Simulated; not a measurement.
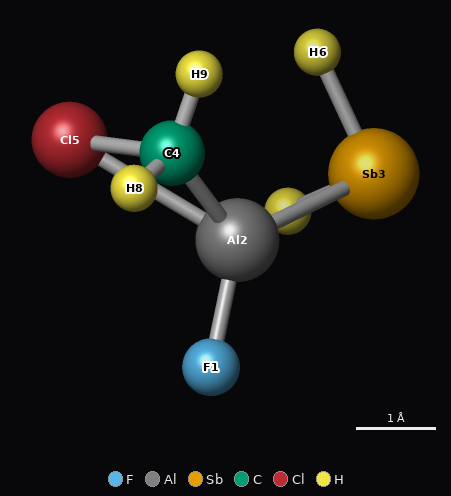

*The starting structure (ball-and-stick view, seen at a tilt; atoms are numbered from 1 in the order of the input). Sticks mark near contacts.*

# Run report: CH₄AlClFSb, molecular dynamics (part 1 of 2)

- system: CH₄AlClFSb
- method: RKS r2SCAN-rvv10/def2-SVP

The geometry comes from this level: PBE0-D4/def2-TZVP. Figures and captions count atoms from 1; the log counts them from 0 in places.

### Input
```yaml
crystal:
  periodic: [false, false, false]
  atoms:
    - {symbol: F, position_ang: [0.514614, -2.243971, -0.788107]}
    - {symbol: Al, position_ang: [0.301757, -0.776900, -0.053562]}
    - {symbol: Sb, position_ang: [2.414165, 0.730156, 0.380591]}
    - {symbol: C, position_ang: [-1.505587, -0.381037, 0.561344]}
    - {symbol: Cl, position_ang: [-1.624053, 0.394068, -1.114589]}
    - {symbol: H, position_ang: [1.379549, 2.090472, 0.439367]}
    - {symbol: H, position_ang: [2.590460, 0.886335, -1.311657]}
    - {symbol: H, position_ang: [-2.267980, -1.155794, 0.593126]}
    - {symbol: H, position_ang: [-1.714425, 0.410372, 1.276386]}
basis:
  gaussian: {orbitals: def2-SVP}
hamiltonian: {xc: {name: r2SCAN}, dispersion: rvv10}
md: {timestep: 1 fs, n_steps: 30, ensemble: nvt_langevin, temperature: 1500, initial_velocities: maxwell_boltzmann, friction: 0.01, seed: 484}
```

Machine: 4 threads of AMD EPYC, 15 GiB of memory available, shared host.

Launch command:
```bash
dft run in.yaml --threads 4 --pin off --events-out ev --progress --plain --max-ram 10444MiB
```

### Log
```
Functional definition: r2SCAN+rVV10
  name "r2SCAN+rVV10"
  cite "Furness, Kaplan, Ning, Perdew & Sun, J. Phys. Chem. Lett. 11, 8208 (2020) doi:10.1021/acs.jpclett.0c02405"
  cite "Furness, Kaplan, Ning, Perdew & Sun, J. Phys. Chem. Lett. 11, 9248 (2020) doi:10.1021/acs.jpclett.0c03077"
  cite "Vydrov & Van Voorhis, J. Chem. Phys. 133, 244103 (2010) doi:10.1063/1.3521275"
  cite "Sabatini, Gorni & de Gironcoli, Phys. Rev. B 87, 041108(R) (2013) doi:10.1103/PhysRevB.87.041108"
  cite "Ning et al., Phys. Rev. B 106, 075422 (2022) doi:10.1103/PhysRevB.106.075422"
  parent "r2scan"
  parameter k0 = 0.174
  parameter k1 = 0.065
  parameter a1 = 4.9479
  exchange = r2scan_x(k0 = k0, k1 = k1, a1 = a1)
  correlation = r2scan_c + rvv10(11.95, 0.0093)
1242 factors; their error is unknown
mean field evaluation 1: about -29459.1793 eV, gradient 5.5e1 eV
mean field evaluation 2: about -29445.4386 eV, gradient 9.6e1 eV
mean field evaluation 4: about -29465.6981 eV, gradient 7.1e0 eV
mean field evaluation 8: about -29465.7602 eV, gradient 1.5e-1 eV
mean field evaluation 16: about -29465.7603 eV, gradient 5.3e-5 eV
mean field -29465.76025604 eV, -1082.8467167999 hartree, gradient 5.3e-5 eV, S^2 0.000000; 0 other end points of the search recorded, 0 dependent functions left out
the calculation of the forces begins
reference -29465.76026760 eV, -1082.8467172246 hartree; 36, 36 occupied and 74, 74 virtual orbitals, 1242 factors
md step     0: t =     0.00 fs  T =  1333.3 K  F+E_penalty+E_count = -29465.76025604 eV  E_kin = 1.551120 eV  (27 SCF iters)
these checks for a lower state are left out or cut short: starts, cluster_reference, orbital_swaps, neighbouring_geometries, increment
1242 factors; their error is unknown
mean field -29465.73067659 eV, -1082.8456297751 hartree, gradient 1.5e-5 eV, S^2 0.000000; 0 other end points of the search recorded, 0 dependent functions left out
the calculation of the forces begins
reference -29465.73068814 eV, -1082.8456301995 hartree; 36, 36 occupied and 74, 74 virtual orbitals, 1242 factors
md step     1: t =     1.00 fs  T =  1327.4 K  F+E_penalty+E_count = -29465.73067659 eV  E_kin = 1.544189 eV  (30 SCF iters)
[... from here on the SCF iterations and repeated set-up lines of each step are left out, up to the last step ...]
md step     2: t =     2.00 fs  T =  1287.3 K  F+E_penalty+E_count = -29465.64429827 eV  E_kin = 1.497514 eV  (30 SCF iters)
md step     3: t =     3.00 fs  T =  1273.4 K  F+E_penalty+E_count = -29465.51411627 eV  E_kin = 1.481406 eV  (30 SCF iters)
md step     4: t =     4.00 fs  T =  1097.9 K  F+E_penalty+E_count = -29465.37365182 eV  E_kin = 1.277217 eV  (30 SCF iters)
md step     5: t =     5.00 fs  T =   932.3 K  F+E_penalty+E_count = -29465.28340096 eV  E_kin = 1.084607 eV  (31 SCF iters)
md step     6: t =     6.00 fs  T =   991.2 K  F+E_penalty+E_count = -29465.25764920 eV  E_kin = 1.153080 eV  (31 SCF iters)
md step     7: t =     7.00 fs  T =  1031.1 K  F+E_penalty+E_count = -29465.26421660 eV  E_kin = 1.199462 eV  (30 SCF iters)
md step     8: t =     8.00 fs  T =  1138.0 K  F+E_penalty+E_count = -29465.26333060 eV  E_kin = 1.323826 eV  (31 SCF iters)
md step     9: t =     9.00 fs  T =  1120.8 K  F+E_penalty+E_count = -29465.23196367 eV  E_kin = 1.303899 eV  (30 SCF iters)
md step    10: t =    10.00 fs  T =  1028.5 K  F+E_penalty+E_count = -29465.20588574 eV  E_kin = 1.196510 eV  (29 SCF iters)
md step    11: t =    11.00 fs  T =   988.4 K  F+E_penalty+E_count = -29465.20066384 eV  E_kin = 1.149823 eV  (31 SCF iters)
md step    12: t =    12.00 fs  T =   986.9 K  F+E_penalty+E_count = -29465.16975375 eV  E_kin = 1.148052 eV  (30 SCF iters)
md step    13: t =    13.00 fs  T =   868.8 K  F+E_penalty+E_count = -29465.11987262 eV  E_kin = 1.010733 eV  (30 SCF iters)
md step    14: t =    14.00 fs  T =   922.6 K  F+E_penalty+E_count = -29465.11500190 eV  E_kin = 1.073282 eV  (31 SCF iters)
md step    15: t =    15.00 fs  T =   948.0 K  F+E_penalty+E_count = -29465.17438137 eV  E_kin = 1.102800 eV  (29 SCF iters)
md step    16: t =    16.00 fs  T =  1112.9 K  F+E_penalty+E_count = -29465.26247757 eV  E_kin = 1.294731 eV  (30 SCF iters)
md step    17: t =    17.00 fs  T =  1262.2 K  F+E_penalty+E_count = -29465.32847043 eV  E_kin = 1.468395 eV  (29 SCF iters)
md step    18: t =    18.00 fs  T =  1364.0 K  F+E_penalty+E_count = -29465.34166298 eV  E_kin = 1.586848 eV  (30 SCF iters)
md step    19: t =    19.00 fs  T =  1217.2 K  F+E_penalty+E_count = -29465.30058197 eV  E_kin = 1.415969 eV  (31 SCF iters)
md step    20: t =    20.00 fs  T =  1178.5 K  F+E_penalty+E_count = -29465.22528042 eV  E_kin = 1.371024 eV  (30 SCF iters)
md step    21: t =    21.00 fs  T =  1239.9 K  F+E_penalty+E_count = -29465.19770649 eV  E_kin = 1.442458 eV  (31 SCF iters)
md step    22: t =    22.00 fs  T =  1401.7 K  F+E_penalty+E_count = -29465.22109608 eV  E_kin = 1.630662 eV  (30 SCF iters)
md step    23: t =    23.00 fs  T =  1540.4 K  F+E_penalty+E_count = -29465.22166050 eV  E_kin = 1.791990 eV  (31 SCF iters)
md step    24: t =    24.00 fs  T =  1573.6 K  F+E_penalty+E_count = -29465.14658214 eV  E_kin = 1.830604 eV  (31 SCF iters)
md step    25: t =    25.00 fs  T =  1404.3 K  F+E_penalty+E_count = -29465.03359645 eV  E_kin = 1.633656 eV  (31 SCF iters)
md step    26: t =    26.00 fs  T =  1395.7 K  F+E_penalty+E_count = -29464.92737114 eV  E_kin = 1.623684 eV  (31 SCF iters)
md step    27: t =    27.00 fs  T =  1425.4 K  F+E_penalty+E_count = -29464.83918262 eV  E_kin = 1.658216 eV  (31 SCF iters)
md step    28: t =    28.00 fs  T =  1302.7 K  F+E_penalty+E_count = -29464.79245818 eV  E_kin = 1.515432 eV  (31 SCF iters)
md step    29: t =    29.00 fs  T =  1353.9 K  F+E_penalty+E_count = -29464.75816115 eV  E_kin = 1.575020 eV  (31 SCF iters)
these checks for a lower state are left out or cut short: starts, cluster_reference, orbital_swaps, neighbouring_geometries, increment
1242 factors; their error is unknown
mean field -29464.68903802 eV, -1082.8073502638 hartree, gradient 2.3e-5 eV, S^2 0.000000; 0 other end points of the search recorded, 0 dependent functions left out
the calculation of the forces begins
reference -29464.68904919 eV, -1082.8073506743 hartree; 36, 36 occupied and 74, 74 virtual orbitals, 1242 factors
1242 factors; their error is unknown
mean field evaluation 256: about -29464.7411 eV, gradient 2.2e-1 eV
mean field -29464.68903802 eV, -1082.8073502638 hartree, gradient 2.3e-5 eV, S^2 0.000000; 1 other end points of the search recorded, 0 dependent functions left out
the calculation of the forces begins
reference -29464.68904919 eV, -1082.8073506743 hartree; 36, 36 occupied and 74, 74 virtual orbitals, 1242 factors
md step    30: t =    30.00 fs  T =  1170.7 K  F+E_penalty+E_count = -29464.68903802 eV  E_kin = 1.361946 eV  (31 SCF iters)
```

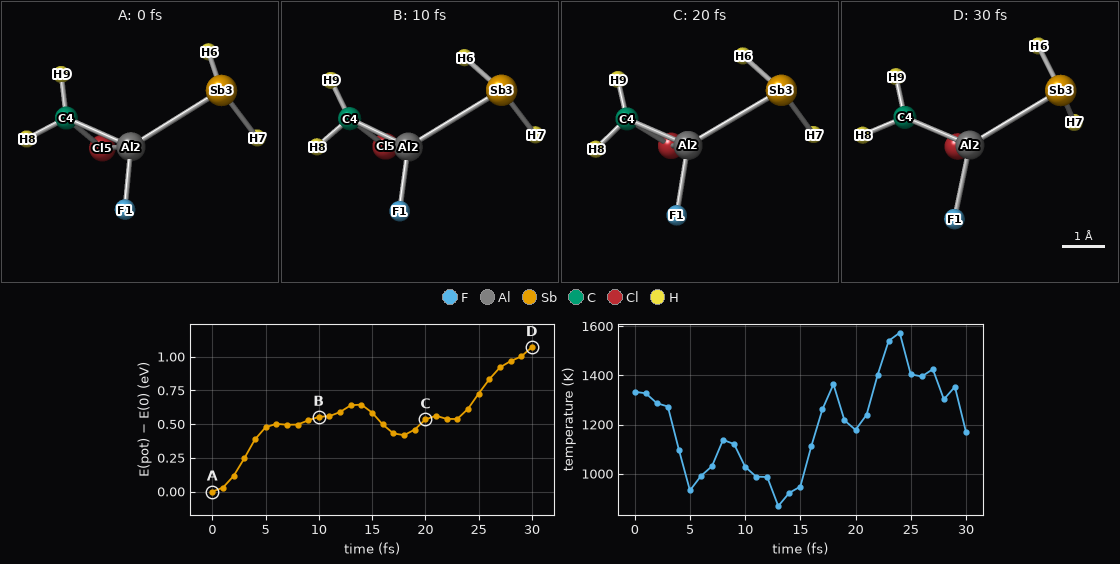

*Frames of the molecular dynamics (ball-and-stick, seen at a tilt) above the curves, on which the letters mark them.*

The trajectory kept here has 31 frames over 30 fs. The temperature starts at 1333 K, ranges from 869 to 1574 K and averages 1306 K over the second half. The potential energy ends 1.071 eV above its first value. After an unweighted best fit of the last frame on the first, the root-mean-square displacement is 0.34 Å, and H7 has moved furthest (0.65 Å).

```
Total energy: -29464.68904919 eV, -1082.8073506743 hartree
Atom 0 at     0.198474    -2.258359    -1.154432 Å, force     0.983433     1.969600     2.228455 eV/Å
Atom 1 at     0.444194    -0.915917     0.073083 Å, force    -2.433719    -1.758450    -2.340675 eV/Å
Atom 2 at     2.382923     0.745626     0.448209 Å, force     0.981566    -0.075548     1.196709 eV/Å
Atom 3 at    -1.464587    -0.519393     0.631172 Å, force     0.440745     0.096638    -0.267991 eV/Å
Atom 4 at    -1.236293     0.545379    -1.080420 Å, force    -0.512392    -0.832099     0.975503 eV/Å
Atom 5 at     1.243454     1.945909     0.894625 Å, force    -0.189624    -0.182499     0.611676 eV/Å
Atom 6 at     1.837731     1.324382    -0.971584 Å, force    -0.092345     0.207052    -1.743177 eV/Å
Atom 7 at    -2.321347    -1.222452     0.637417 Å, force     0.301478    -0.211103    -1.124119 eV/Å
Atom 8 at    -1.859988     0.242044     1.294347 Å, force     0.520858     0.786408     0.463620 eV/Å
Dipole moment:     0.007767     0.158292     0.617234 e Å
```

### Trajectory as extended XYZ (Å, eV, eV/Å), 31 frames, from step=0 to step=30
```
9
Properties=species:S:1:pos:R:3:forces:R:3 step=0 time_fs=0.0 energy=-29465.76026 temperature=1333.3
F     0.5146   -2.2440   -0.7881    0.0688  -0.5105  -0.2687
Al    0.3018   -0.7769   -0.0536    0.0745   0.4822   0.2311
Sb    2.4142    0.7302    0.3806    0.0738  -0.1333   0.1518
C    -1.5056   -0.3810    0.5613    0.3180  -0.1517   0.1665
Cl   -1.6241    0.3941   -1.1146   -0.0556   0.1963  -0.4429
H     1.3795    2.0905    0.4394   -0.0829   0.0982  -0.0156
H     2.5905    0.8863   -1.3117   -0.0010   0.0203  -0.1290
H    -2.2680   -1.1558    0.5931   -0.2853  -0.2668   0.0362
H    -1.7144    0.4104    1.2764   -0.1104   0.2653   0.2706
9
Properties=species:S:1:pos:R:3:forces:R:3 step=1 time_fs=1.0 energy=-29465.73068 temperature=1327.4
F     0.4989   -2.2463   -0.7979    0.0514  -0.5113  -0.2568
Al    0.2974   -0.7838   -0.0509    0.4936   0.4527   0.1540
Sb    2.4140    0.7311    0.3819   -0.0628   0.0524  -0.4019
C    -1.4890   -0.3743    0.5467   -0.6465  -0.6878   0.6529
Cl   -1.6142    0.3964   -1.1087   -0.1073   0.3320  -0.6547
H     1.3156    2.0644    0.4518    0.1001  -0.0636  -0.0582
H     2.5970    0.8910   -1.3565   -0.1001  -0.0125   0.4716
H    -2.2541   -1.1756    0.5822    0.2186   0.1567  -0.0684
H    -1.7518    0.3860    1.2825    0.0530   0.2813   0.1614
9
Properties=species:S:1:pos:R:3:forces:R:3 step=2 time_fs=2.0 energy=-29465.64430 temperature=1287.3
F     0.4828   -2.2498   -0.8074    0.0342  -0.4694  -0.2247
Al    0.2939   -0.7902   -0.0478    0.9006   0.3723   0.0634
Sb    2.4140    0.7318    0.3833   -0.1900   0.1881  -0.8148
C    -1.4739   -0.3689    0.5327   -1.4560  -0.8352   1.3715
Cl   -1.6029    0.3987   -1.1022   -0.1716   0.4727  -0.8762
H     1.2582    2.0373    0.4665    0.2588  -0.1821  -0.0949
H     2.5988    0.8973   -1.3976   -0.1741  -0.0386   0.9234
H    -2.2337   -1.1948    0.5720    0.5026   0.4080  -0.1708
H    -1.7889    0.3636    1.2957    0.2955   0.0842  -0.1769
9
Properties=species:S:1:pos:R:3:forces:R:3 step=3 time_fs=3.0 energy=-29465.51412 temperature=1273.4
F     0.4661   -2.2529   -0.8164    0.0254  -0.4528  -0.2073
Al    0.2909   -0.7968   -0.0450    1.2657   0.3125  -0.0011
Sb    2.4139    0.7320    0.3844   -0.3074   0.2789  -1.1045
C    -1.4616   -0.3634    0.5184   -2.1618  -0.9261   2.1688
Cl   -1.5910    0.4019   -1.0966   -0.2500   0.6236  -1.0906
H     1.2052    2.0069    0.4859    0.3918  -0.2587  -0.1290
H     2.5968    0.9082   -1.4328   -0.2273  -0.0616   1.2489
H    -2.2114   -1.2138    0.5619    0.6920   0.6004  -0.2812
H    -1.8252    0.3372    1.3149    0.5715  -0.1162  -0.6040
9
Properties=species:S:1:pos:R:3:forces:R:3 step=4 time_fs=4.0 energy=-29465.37365 temperature=1097.9
F     0.4494   -2.2538   -0.8252    0.0281  -0.5173  -0.2354
Al    0.2882   -0.8042   -0.0435    1.5598   0.3374   0.0021
Sb    2.4135    0.7322    0.3852   -0.4772   0.3689  -1.2331
C    -1.4522   -0.3580    0.5048   -2.7090  -1.0636   2.8465
Cl   -1.5792    0.4050   -1.0919   -0.3250   0.7740  -1.3225
H     1.1487    1.9744    0.5088    0.5506  -0.3456  -0.1656
H     2.5880    0.9207   -1.4532   -0.2535  -0.0734   1.4122
H    -2.1917   -1.2288    0.5518    0.8115   0.7299  -0.3820
H    -1.8590    0.3116    1.3273    0.8146  -0.2103  -0.9221
9
Properties=species:S:1:pos:R:3:forces:R:3 step=5 time_fs=5.0 energy=-29465.28340 temperature=932.3
F     0.4336   -2.2534   -0.8337    0.0358  -0.6298  -0.2918
Al    0.2863   -0.8119   -0.0423    1.7898   0.4219   0.0474
Sb    2.4132    0.7324    0.3857   -0.6332   0.3974  -1.2155
C    -1.4446   -0.3547    0.4947   -2.9247  -1.1471   3.1759
Cl   -1.5679    0.4077   -1.0876   -0.3717   0.9127  -1.5409
H     1.0982    1.9390    0.5324    0.6758  -0.3882  -0.2010
H     2.5751    0.9309   -1.4550   -0.2586  -0.0685   1.4249
H    -2.1699   -1.2334    0.5361    0.7425   0.6144  -0.4346
H    -1.8881    0.2839    1.3261    0.9443  -0.1128  -0.9644
9
Properties=species:S:1:pos:R:3:forces:R:3 step=6 time_fs=6.0 energy=-29465.25765 temperature=991.2
F     0.4185   -2.2519   -0.8418    0.0422  -0.7614  -0.3605
Al    0.2850   -0.8196   -0.0408    1.9646   0.5444   0.1084
Sb    2.4128    0.7329    0.3861   -0.7324   0.3462  -1.0720
C    -1.4387   -0.3536    0.4895   -2.6940  -1.1745   3.0396
Cl   -1.5567    0.4115   -1.0841   -0.3925   1.0094  -1.6621
H     1.0559    1.8977    0.5597    0.7443  -0.3677  -0.2403
H     2.5657    0.9401   -1.4401   -0.2620  -0.0448   1.3161
H    -2.1392   -1.2322    0.5144    0.4526   0.2377  -0.4477
H    -1.9080    0.2492    1.3150    0.8772   0.2108  -0.6814
9
Properties=species:S:1:pos:R:3:forces:R:3 step=7 time_fs=7.0 energy=-29465.26422 temperature=1031.1
F     0.4037   -2.2502   -0.8502    0.0460  -0.8945  -0.4329
Al    0.2846   -0.8271   -0.0394    2.0525   0.6963   0.1868
Sb    2.4125    0.7336    0.3866   -0.8212   0.2572  -0.7573
C    -1.4362   -0.3558    0.4885   -1.9939  -1.1122   2.4872
Cl   -1.5456    0.4162   -1.0810   -0.3918   1.0599  -1.6870
H     1.0159    1.8527    0.5878    0.8005  -0.3291  -0.2819
H     2.5607    0.9501   -1.4061   -0.2615   0.0012   1.0402
H    -2.1024   -1.2304    0.4867   -0.0249  -0.3579  -0.4368
H    -1.9193    0.2128    1.2972    0.5944   0.6792  -0.1182
9
Properties=species:S:1:pos:R:3:forces:R:3 step=8 time_fs=8.0 energy=-29465.26333 temperature=1138.0
F     0.3902   -2.2490   -0.8596    0.0448  -0.9886  -0.4851
Al    0.2858   -0.8351   -0.0369    2.0547   0.8293   0.2573
Sb    2.4121    0.7347    0.3873   -0.8676   0.0941  -0.2341
C    -1.4371   -0.3599    0.4902   -0.9529  -1.0856   1.6089
Cl   -1.5339    0.4206   -1.0783   -0.3720   1.1000  -1.6453
H     0.9835    1.8023    0.6094    0.7971  -0.2405  -0.3049
H     2.5551    0.9609   -1.3546   -0.2418   0.0747   0.5407
H    -2.0657   -1.2313    0.4504   -0.5566  -1.0117  -0.3938
H    -1.9184    0.1796    1.2798    0.0942   1.2282   0.6563
9
Properties=species:S:1:pos:R:3:forces:R:3 step=9 time_fs=9.0 energy=-29465.23196 temperature=1120.8
F     0.3780   -2.2472   -0.8693    0.0416  -1.0617  -0.5266
Al    0.2886   -0.8431   -0.0325    2.0249   0.9409   0.3135
Sb    2.4114    0.7359    0.3887   -0.8329  -0.1657   0.4973
C    -1.4389   -0.3647    0.4926   -0.0169  -1.0692   0.8037
Cl   -1.5215    0.4248   -1.0761   -0.3399   1.1412  -1.5801
H     0.9625    1.7462    0.6263    0.6987  -0.0859  -0.3043
H     2.5469    0.9708   -1.2946   -0.2020   0.1857  -0.1867
H    -2.0305   -1.2384    0.4086   -0.9811  -1.4833  -0.3132
H    -1.9089    0.1593    1.2702   -0.3925   1.5980   1.2964
```

Run time: the run behind this (9 atoms in its input) needed 39 s on 4 threads of AMD EPYC 9R05. The machine was shared, so the time is rough. The program was a development build.
